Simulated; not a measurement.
# MgMnGe: which moments are parallel?

MgMnGe (space group P4/nmm, No. 129). Collinear spins, PBE. Red arrows stand for moments up, blue ones for moments down; the arrows' direction in space is only a way to draw them. Other atoms are drawn small. Thin lines mark a cell that repeats in the calculation.

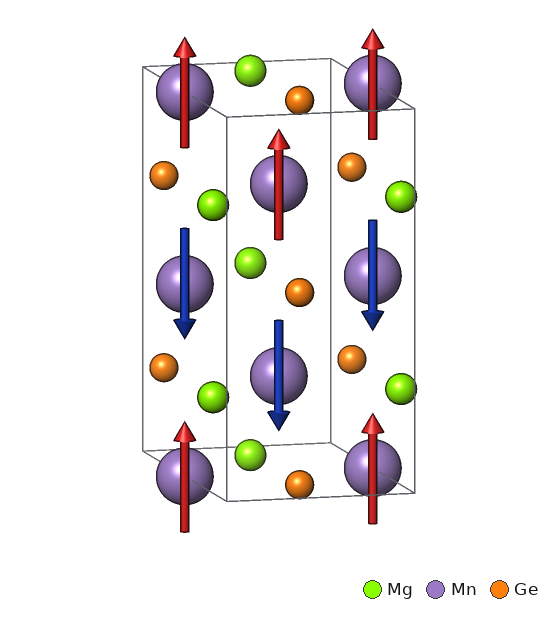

The Mn atoms carry 2.79 μB each, as the program attributes them to the atoms. Counted once each, as many moments point up as down, so the order is antiferromagnetic; the picture shows some atoms more than once. Seen from any one Mn atom, of the 4 Mn at 2.81 Å, 2 are parallel and 2 antiparallel; of the 4 Mn at 3.97 Å, 2 are parallel and 2 antiparallel; all four Mn at 5.61 Å are antiparallel. One run doesn't tell whether another order has a lower energy.

The run (SCF, PBE, spin-polarised, MgMnGe, 12 atoms, k-mesh 12×6×8, cutoff 420 eV) took 34 s on 4 threads of Intel Xeon 6975P-C (Granite Rapids), shared host.
